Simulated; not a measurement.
## V_S-Al_Cd (−1) in a 54-atom cell of CdS (F-43m)

How does the lattice of CdS (F-43m) respond to V_S-Al_Cd at charge −1, and which states lie at the filling edge? The model is a cell of 54 host atoms with 1 site emptied and Al put on another atom's site.

Main program and level: unnamed code; plane-wave PAW DFT, r2SCAN; relaxation and single points of a defect supercell at fixed charge in a uniform background.

**1. The starting structure**

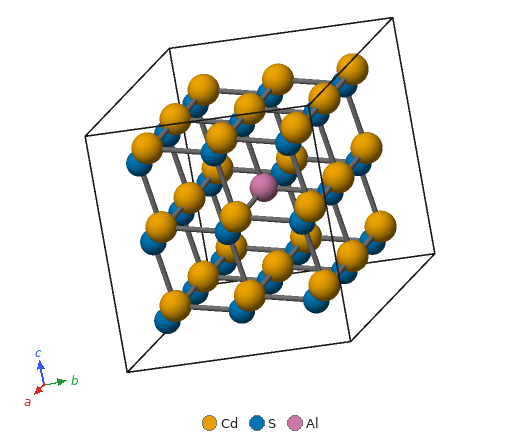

The starting structure, seen slightly off an axis (cadmium orange, sulfur blue, aluminium pink).

The cell holds 53 atoms: 26 Cd, 26 S and 1 Al. Cell: a = 12.471 Å, b = 12.471 Å, c = 12.471 Å, α = 60.0°, β = 60.0°, γ = 60.0°. It derives from CdS (space group F-43m). Nearest the centre at fractional (0.292, 0.625, 0.625): Al34 at 1.27 Å, Cd28 at 3.20 Å, Cd16 at 3.20 Å, Cd32 at 3.20 Å, S15 at 3.20 Å, S11 at 3.20 Å, S27 at 3.20 Å, S21 at 4.35 Å. The cell carries charge −1.

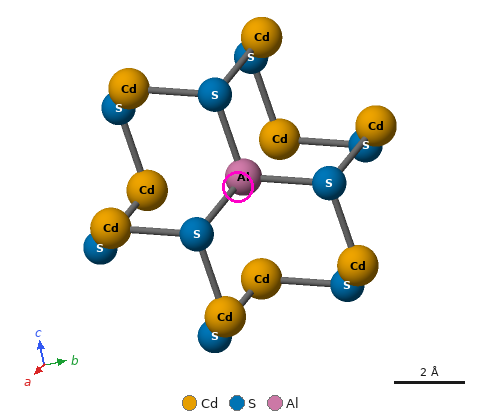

The atoms within 5 Å of the centre. A ring marks the centre wherever it is empty.

Screening for the image-charge correction: ε∞ = 6.49, ε0 = 10.34, computed on the host (DFPT, PBEsol, on the r2SCAN cell), and a cell off the functional's own equilibrium shifts the ionic part.

The cell's shortest repeat is 12.5 Å.

Spin is on, and the cell's moment is fixed at 2 μB.

**2. Relaxing the atoms, r2SCAN**

Random displacements of about 0.05 Å break the site symmetry at the start, so that the relaxation can reach a distorted minimum if there is one. Forces are taken at one point at (¼, ¼, ¼). The cell holds 1 electron more than the neutral one, with a uniform background that keeps it neutral on the whole. The moment is locked at 2 μB to get this spin state; other moments, where tried, are runs of their own.

Contents of qm1_M2.relax/input.yaml:

```yaml
crystal:
  lattice:
    - [0.0, 8.81802968, 8.81802968]
    - [8.81802968, 0.0, 8.81802968]
    - [8.81802968, 8.81802968, 0.0]
  atoms:
    - { symbol: Cd, position: [0.0, 0.0, 0.0] }
    - { symbol: S, position: [0.25, 0.25, 0.25] }
    - { symbol: Cd, position: [0.0, 0.0, 0.33333333] }
    - { symbol: S, position: [0.25, 0.25, 0.58333333] }
    - { symbol: Cd, position: [0.0, 0.0, 0.66666667] }
    - { symbol: S, position: [0.25, 0.25, 0.91666667] }
    - { symbol: Cd, position: [0.0, 0.33333333, 0.0] }
    - { symbol: S, position: [0.25, 0.58333333, 0.25] }
    - { symbol: Cd, position: [0.0, 0.33333333, 0.33333333] }
    - { symbol: Cd, position: [0.0, 0.33333333, 0.66666667] }
    - { symbol: S, position: [0.25, 0.58333333, 0.91666667] }
    - { symbol: Cd, position: [0.0, 0.66666667, 0.0] }
    - { symbol: S, position: [0.25, 0.91666667, 0.25] }
    - { symbol: Cd, position: [0.0, 0.66666667, 0.33333333] }
    - { symbol: S, position: [0.25, 0.91666667, 0.58333333] }
    - { symbol: Cd, position: [0.0, 0.66666667, 0.66666667] }
    - { symbol: S, position: [0.25, 0.91666667, 0.91666667] }
    - { symbol: Cd, position: [0.33333333, 0.0, 0.0] }
    - { symbol: S, position: [0.58333333, 0.25, 0.25] }
    - { symbol: Cd, position: [0.33333333, 0.0, 0.33333333] }
    - { symbol: S, position: [0.58333333, 0.25, 0.58333333] }
    - { symbol: Cd, position: [0.33333333, 0.0, 0.66666667] }
    - { symbol: S, position: [0.58333333, 0.25, 0.91666667] }
    - { symbol: Cd, position: [0.33333333, 0.33333333, 0.0] }
    - { symbol: S, position: [0.58333333, 0.58333333, 0.25] }
    - { symbol: Cd, position: [0.33333333, 0.33333333, 0.33333333] }
    - { symbol: S, position: [0.58333333, 0.58333333, 0.58333333] }
    - { symbol: Cd, position: [0.33333333, 0.33333333, 0.66666667] }
    - { symbol: S, position: [0.58333333, 0.58333333, 0.91666667] }
    - { symbol: Cd, position: [0.33333333, 0.66666667, 0.0] }
    - { symbol: S, position: [0.58333333, 0.91666667, 0.25] }
    - { symbol: Cd, position: [0.33333333, 0.66666667, 0.33333333] }
    - { symbol: S, position: [0.58333333, 0.91666667, 0.58333333] }
    - { symbol: Al, position: [0.33333333, 0.66666667, 0.66666667] }
    - { symbol: S, position: [0.58333333, 0.91666667, 0.91666667] }
    - { symbol: Cd, position: [0.66666667, 0.0, 0.0] }
    - { symbol: S, position: [0.91666667, 0.25, 0.25] }
    - { symbol: Cd, position: [0.66666667, 0.0, 0.33333333] }
    - { symbol: S, position: [0.91666667, 0.25, 0.58333333] }
    - { symbol: Cd, position: [0.66666667, 0.0, 0.66666667] }
    - { symbol: S, position: [0.91666667, 0.25, 0.91666667] }
    - { symbol: Cd, position: [0.66666667, 0.33333333, 0.0] }
    - { symbol: S, position: [0.91666667, 0.58333333, 0.25] }
    - { symbol: Cd, position: [0.66666667, 0.33333333, 0.33333333] }
    - { symbol: S, position: [0.91666667, 0.58333333, 0.58333333] }
    - { symbol: Cd, position: [0.66666667, 0.33333333, 0.66666667] }
    - { symbol: S, position: [0.91666667, 0.58333333, 0.91666667] }
    - { symbol: Cd, position: [0.66666667, 0.66666667, 0.0] }
    - { symbol: S, position: [0.91666667, 0.91666667, 0.25] }
    - { symbol: Cd, position: [0.66666667, 0.66666667, 0.33333333] }
    - { symbol: S, position: [0.91666667, 0.91666667, 0.58333333] }
    - { symbol: Cd, position: [0.66666667, 0.66666667, 0.66666667] }
    - { symbol: S, position: [0.91666667, 0.91666667, 0.91666667] }
  host:
    repeats: [3, 3, 3]
    atoms:
      - { symbol: Cd, position: [0.0, 0.0, 0.0] }
      - { symbol: S, position: [0.75, 0.75, 0.75] }
total_charge: -1
basis:
  ecutwfc: 500
  xc_grid: 2
hamiltonian:
  xc: r2scan
  pseudopotentials: { kind: paw, paw: { folder: soft_1 } }
kpoints:
  mp_grid: { grid: [1, 1, 1], shift: [0.25, 0.25, 0.25] }
magnetization:
  spin_polarized: true
  initial_magnetization: 2
  spin_locking: { lock_magnetization: hard }
scf:
  occupations: { method: fixed }
  max_iter: 100
output:
  forces: true
  charged_corrections:
    epsilon: 6.49
    static_epsilon: 10.34
    defect_position: [0.291667, 0.625, 0.625]
relax:
  f_tol: 0.02
  max_steps: 80
  random_displacement: { amplitude: 0.05, seed: 8421 }
checkpoint:
  write: "../qm1_M2.relax.run"
  compress: false
  write_wavefunctions: true
  write_every: 100000
```

Command:

```
dft run input.yaml --threads 32 --pin off --max-ram 56524MiB --backend cuda --events-out ev --progress --plain --runs-dir out --max-vram 78GiB
```

Output:

```text
Warning: This run holds its total moment fixed (magnetization.spin_locking.lock_magnetization: hard) and mixes its density by anderson or broyden (scf.mixing.algorithm, typed or taken by auto). Slabs  [...]
Engine: dft, aarch64-unknown-linux-gnu
[...]
Pseudopotential: Cd, paw, valence charge 20, recommended cutoff 500 eV (meta_gga), soft_1/Cd.paw
Pseudopotential: S, paw, valence charge 6, recommended cutoff 500 eV (meta_gga), soft_1/S.paw
Pseudopotential: Al, paw, valence charge 3, recommended cutoff 500 eV (meta_gga), soft_1/Al.paw
Functional definition: r2SCAN
[...]
Crystal: 53 atoms, lattice volume = 1371.338 Å³
Basis set: ecut = 500 eV, 34717 PW (Γ), exchange–correlation on 192×192×192 points (8 copies of the dense FFT grid, shifted against one another)
[...]
Functional: x = r2scan, c = r2scan; τ floored in thin density (d = 2e-4 eV/Å³)
[...]
SCF iter   1: F=—  HF=-239094.145590 eV  |F-HF|=—  |Δ(HF+E_count)|=         —  Δρ=1.48e-2 (↑1.33e-2 ↓1.48e-2)  dr2=9.22e0  dr2_τ=1.23e-1  dr2_m=5.12e-2  M=2.000 μB ∫|m|=2.000 μB  β_m=1.20  ethr=1.36e- [...]
[...]
spin=Collinear: Resta preconditioning applied to the charge; magnetization (m = ρ↑ − ρ↓) channel mixes plain (no charge-response kernel on spin).
SCF iter   2: F=—  HF=-239094.508032 eV  |F-HF|=—  |Δ(HF+E_count)|=   3.62e-1  Δρ=1.01e-2 (↑1.01e-2 ↓1.00e-2)  dr2=4.81e0  dr2_τ=6.59e-2  dr2_m=1.73e-3  M=2.000 μB ∫|m|=2.051 μB  β_m=1.20  ethr=1.36e- [...]
[...]
SCF 1 converged in 12 iterations: F = -239095.059770 eV  dr2 = 1.83e-6
[...]
SCF 2 converged in 8 iterations: F = -239095.950436 eV  dr2 = 1.97e-5
[...]
SCF 9 converged in 2 iterations: F = -239096.552834 eV  dr2 = 3.43e-8
[...]
--- Relaxed structure (8 steps of the walk, 8 accepted, 0 SCFs on fresh bases) ---
[...]
```

It took 14 s on 1 × NVIDIA GB200 with 32 threads of Arm Neoverse V2, shared host; peak memory 3.2 GiB; 44 s of CPU time.

Step by step:

| step | energy less that of the first step (eV) | largest force component (eV/Å) |
| --- | --- | --- |
| 1 | 0.0000 | 0.8487 |
| 2 | -0.8907 | 0.4084 |
| 3 | -1.2729 | 0.2946 |
| 4 | -1.3560 | 0.2839 |
| 5 | -1.4731 | 0.1264 |
| 6 | -1.4907 | 0.0185 |
| 7 | -1.4907 | 0.0185 |
| 8 | -1.4931 | 0.0175 |

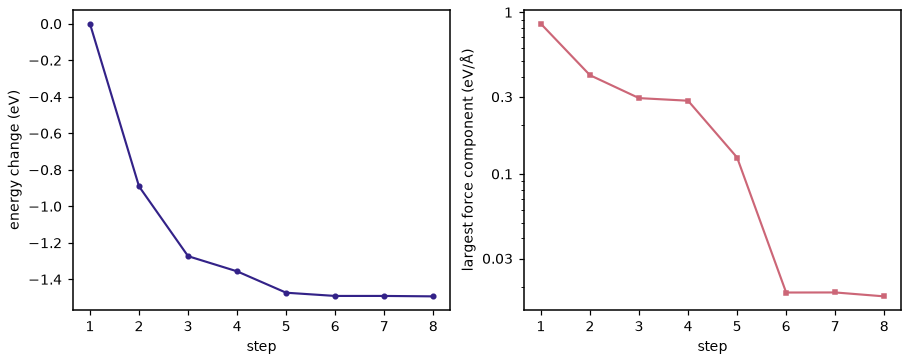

Energy and largest force along the relaxation.

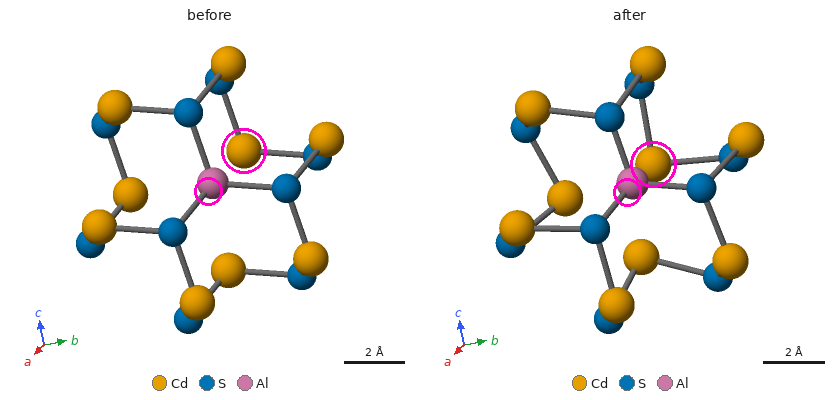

Before and after: the atoms that start within 5 Å of the centre. Cd16, which moves most, is ringed if it is among them. A ring with no atom in it marks the empty centre.

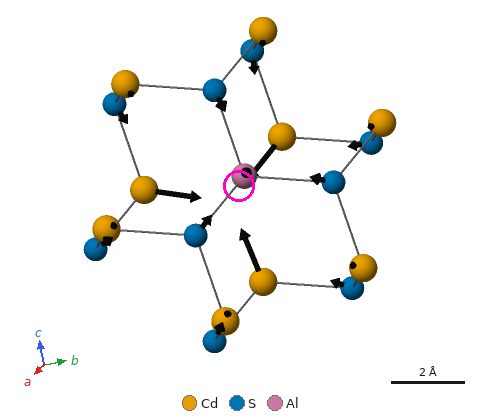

Displacements in the relaxation from the typed sites near the centre, exaggerated, the mean shift taken out; the longest in the cell stands for 0.58 Å. A ring marks the centre wherever it is empty.

The atoms that moved most (Å, from the sites as typed, ahead of the random displacement, the mean shift of all atoms taken out):

| atom | dx | dy | dz | length |
| --- | --- | --- | --- | --- |
| Cd16 | -0.458 | 0.253 | 0.252 | 0.580 |
| Cd32 | 0.252 | 0.253 | -0.458 | 0.580 |
| Cd28 | 0.248 | -0.456 | 0.248 | 0.575 |
| S11 | -0.049 | -0.051 | 0.199 | 0.211 |
| S27 | 0.198 | -0.050 | -0.050 | 0.210 |
| S15 | -0.049 | 0.198 | -0.049 | 0.209 |
| S13 | -0.066 | 0.111 | -0.127 | 0.181 |
| S47 | -0.127 | -0.066 | 0.110 | 0.181 |

The largest force component ends at 0.0175 eV/Å, within the tolerance of 0.02 eV/Å. The energy fell by 1.49 eV, counted from the randomly displaced start.

The atoms nearest to the centre after the run:

| atom | distance (Å) |
| --- | --- |
| Al34 | 1.438 |
| Cd16 | 2.774 |
| Cd32 | 2.776 |
| Cd28 | 2.783 |
| S11 | 3.093 |
| S15 | 3.093 |
| S27 | 3.094 |
| S51 | 4.200 |
| S13 | 4.200 |
| S47 | 4.202 |
| S25 | 4.204 |
| S6 | 4.205 |
| S21 | 4.207 |

**3. Levels and charges at this geometry**

The relaxed structure is kept and the sampling changed to a 2×2×2 shifted mesh. This run also reports how far each state near the gap is spread, and the spin density at the nuclei.

The sampling is now a 2×2×2 shifted mesh.

Contents of qm1_M2.point/input.yaml:

```yaml
crystal:
  checkpoint: "../qm1_M2.relax.run"
  host: checkpoint
total_charge: -1
basis:
  ecutwfc: 500
  xc_grid: 2
hamiltonian:
  xc: r2scan
  pseudopotentials: { kind: paw, paw: { folder: soft_1 } }
kpoints:
  mp_grid: { grid: [2, 2, 2], shift: [0.5, 0.5, 0.5] }
magnetization:
  spin_polarized: true
  initial_magnetization: 2
  spin_locking: { lock_magnetization: hard }
scf:
  occupations: { method: fermi_dirac, width: 0.01 }
  max_iter: 100
output:
  forces: true
  eigenvalues: true
  charged_corrections:
    epsilon: 6.49
    static_epsilon: 10.34
    defect_position: [0.291667, 0.625, 0.625]
  eigenstates: { localisation: true }
  populations: true
  efg: {}
  band_densities: [{ bands: [v1, v1] }, { bands: [c1, c1] }]
  write_density: true
  write_potential: true
  volumetric_format: npy
  elf: true
checkpoint:
  read: "../qm1_M2.relax.run"
  write: "../qm1_M2.point.run"
  compress: false
  write_wavefunctions: false
  write_every: 100000
```

Output:

```text
[...]
crystal.checkpoint: the structure is that of <dir>, a `relax` run, at its step 8: its result, under r2scan at a charge of -1 e; 53 atoms read, 0 with a starting moment; crystal.structure_sha256 for th [...]
Cd: output.efg is read without spin–orbit coupling, which moves field gradients at and beside such atoms by some per cent and up to a factor of two; PAW files take it under magnetization.noncollinear  [...]
[...]
Crystal: 53 atoms, lattice volume = 1371.338 Å³
Basis set: ecut = 500 eV, 34717 PW (Γ), exchange–correlation on 192×192×192 points (8 copies of the dense FFT grid, shifted against one another)
Bands: 410, of which v1, the nominal top of the filled ones, is band 340 counted from 1 (339 counted from 0)
[...]
k-points: 4 of 8 (time reversal used)
[...]
SCF 1 converged in 13 iterations: F = -239097.741482 eV  dr2 = 1.77e-8
[...]
SCF converged after 13 iterations
[...]
--- Löwdin populations: 53 sites ---
[...]
spilling = 0.007513 (of n_electrons = 680.000000)
--- Band densities, each state counted as filled ---
[...]
```

Run time: 13 s. Hardware: 1 × NVIDIA GB200 with 32 threads; peak memory 3.7 GiB.

Under r2SCAN at a 2×2×2 shifted mesh the largest force component on this structure is 0.21 eV/Å, so it isn't at rest in these settings.

From eigenstates.tsv, first k-point; energies on the run's zero. The participation number counts the atoms that a state is spread over, of 53; bands count from 0.

| spin | band | energy (eV) | occupation | participation | largest share on | share |
| --- | --- | --- | --- | --- | --- | --- |
| down | 333 | 5.570 | 1.00 | 20.8 | S6 | 0.08 |
| down | 334 | 5.616 | 1.00 | 26.1 | S25 | 0.08 |
| down | 335 | 5.616 | 1.00 | 26.0 | S13 | 0.07 |
| down | 336 | 5.905 | 1.00 | 28.8 | S41 | 0.06 |
| down | 337 | 5.905 | 1.00 | 28.8 | S49 | 0.06 |
| down | 338 | 5.971 | 1.00 | 14.6 | Cd16 | 0.13 |
| down | 339 | 8.109 | 0.00 | 48.0 | Al34 | 0.04 |
| down | 340 | 8.964 | 0.00 | 19.2 | Al34 | 0.18 |
| down | 341 | 9.231 | 0.00 | 14.5 | Cd28 | 0.16 |
| down | 342 | 9.232 | 0.00 | 14.6 | Cd32 | 0.19 |
| down | 343 | 9.260 | 0.00 | 39.7 | Al34 | 0.08 |
| up | 335 | 5.597 | 1.00 | 26.3 | S13 | 0.07 |
| up | 336 | 5.792 | 1.00 | 22.8 | Cd16 | 0.09 |
| up | 337 | 5.889 | 1.00 | 28.7 | S41 | 0.06 |
| up | 338 | 5.889 | 1.00 | 28.7 | S49 | 0.06 |
| up | 339 | 7.629 | 1.00 | 7.3 | Al34 | 0.34 |
| up | 340 | 8.228 | 1.00 | 40.7 | Al34 | 0.08 |
| up | 341 | 9.072 | 0.00 | 12.6 | Cd16 | 0.18 |
| up | 342 | 9.073 | 0.00 | 12.6 | Cd32 | 0.20 |
| up | 343 | 9.161 | 0.00 | 44.5 | Al34 | 0.04 |
| up | 344 | 9.376 | 0.00 | 39.5 | Cd48 | 0.05 |
| up | 345 | 9.510 | 0.00 | 30.9 | Cd24 | 0.08 |

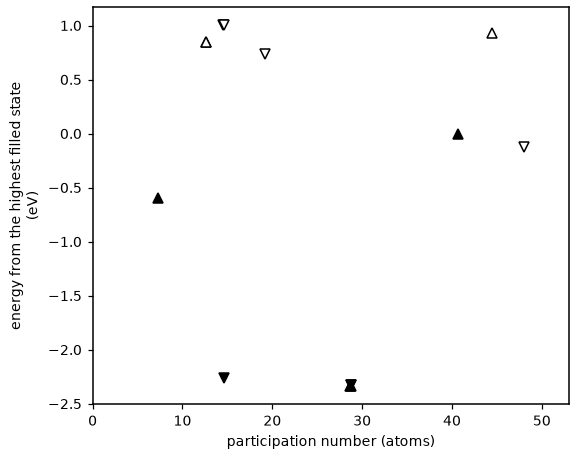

States next to the filling edge at the first k-point: energy against spread. Filled marks are occupied, open marks empty; triangles up and down are the spins.

Under r2SCAN at the first k-point of a 2×2×2 shifted mesh, the highest filled state is spin up, spread over 41 of 53 atoms, and the lowest empty one, 0.12 eV below it, is spin down, spread over 48 of 53 atoms.

The largest moments in the atoms' spheres: Al34 0.17, S15 0.04, S11 0.04, S27 0.04, Cd32 0.04, Cd16 0.04 μB.

Contact couplings A = (2/3) μ0 ge μB gN μN ρs / (2S h), for each element's most abundant magnetic isotope:

| atom | isotope | distance from the centre (Å) | contact spin density (e/Å³) | A (MHz) |
| --- | --- | --- | --- | --- |
| Cd28 | 111Cd | 2.78 | 9.70 | -684.0 |
| Cd16 | 111Cd | 2.77 | 9.66 | -681.2 |
| Cd32 | 111Cd | 2.78 | 9.65 | -680.6 |
| Al34 | 27Al | 1.44 | 6.31 | 544.7 |
| Cd48 | 111Cd | 6.66 | 4.01 | -282.8 |
| Cd18 | 111Cd | 6.66 | 4.00 | -282.4 |
| Cd40 | 111Cd | 6.66 | 4.00 | -282.0 |
| Cd30 | 111Cd | 5.35 | 2.55 | -179.7 |
| Cd52 | 111Cd | 5.35 | 2.55 | -179.6 |
| Cd22 | 111Cd | 5.35 | 2.54 | -179.0 |

From the caveats of place-levels on the r2SCAN run of this state at a 2×2×2 shifted mesh, each cut to its opening words:

- charge −1 (2 μB): it parts from the run at its places by a charge that spreads by about 2.7 Å along one vector (1.8 Å or more is wide), by its potential at epsilon 6.49, taken [...]
- charge −1 (2 μB): the host's ions (past the first shell or, of a walk that freed a part, those that it held) aren't shown at rest: they stand up to 0.180 Å off their sites, 4.26 [...]
- charge −1 (2 μB): the far atoms show a dipole or second moment of the defect's charge, for which the correction takes or leaves out 0.208 eV: further moments aren't read, and [...]
- charge −1 (2 μB): its sublattices stand up to 0.0218 Å off the host's, which by the two runs' forces adds about -0.04 eV to its energy against the host's, and moves the band [...]
- charge −1 (2 μB): its displacements don't fall off away from the defect: farther atoms stand 0.061 Å off the host's places
- charge −1 (2 μB): its moments are held at its close (magnetization.spin_locking), by a field of 0.094 eV a Bohr magneton, and its energy and levels are of the state that this [...]
- charge −1 (2 μB): flagged: stability check not made

**4. What came out**

```json
{
 "charge": "−1",
 "total moment": "2.00 μB, locked in the input",
 "energy over the lowest state of this charge, uncorrected": "0.67 eV",
 "energy gained in the first finished relaxation of this state as set up": "1.49 eV, from the randomly displaced start",
 "largest displacement from the ideal sites": "0.58 Å",
 "atoms nearest to the centre": "Al 1.44, Cd 2.77, Cd 2.78, Cd 2.78, S 3.09, S 3.09, S 3.09 Å",
 "highest filled state at the first k-point": "spin up, spread over 41 of 53 atoms",
 "lowest empty state at the first k-point": "0.12 eV below it, spin down, spread over 48 of 53 atoms"
}
```

At charge −1 the cell relaxes by 1.49 eV from its start (a figure that depends in part on that start) in its first finished relaxation; after the last one (r2SCAN) atoms stand up to 0.58 Å from the ideal sites; at the first k-point the highest filled state is spread over 41 of 53 atoms and the lowest empty one lies 0.12 eV below it. place-levels (r2SCAN) holds charge −1 at 0 μB (lowest) and 2 μB (0.65 eV over the lowest), and puts (0/−1) at 1.72 eV (no change of the lowest state) above the valence top, with a gap of 1.54 eV. Another run of this charge, with another spin or start, lies 0.67 eV lower under r2SCAN at a 2×2×2 shifted mesh, so this is not the ground state. The energy fell by 1.493 eV from the randomly displaced start; against the sites as typed, Cd16 ends farthest off, by 0.58 Å, once the mean shift is taken out. What this leaves open: r2SCAN makes the gap too small and tends to spread out bound carriers; spin–orbit coupling, which can matter with heavy atoms, is left out; force components of up to 0.21 eV/Å remain in a run at the final settings.

[Logs are printed without paths, hosts, clocks, repeated set-up lines and the standing remarks that a program may print on its own settings, such as how far it seeks lower states.]

[Hosts, paths, dates, database ids (printed as entryN), source tags and the programs' standing remarks are cut or masked in the printed files.]

[A defect's name tells the site on which it was built; relaxed atoms can leave that site.]

[For some hosts the program warned that the k-mesh of the response run may be too coarse for force constants and the static dielectric constant; such warnings are not shown here.]
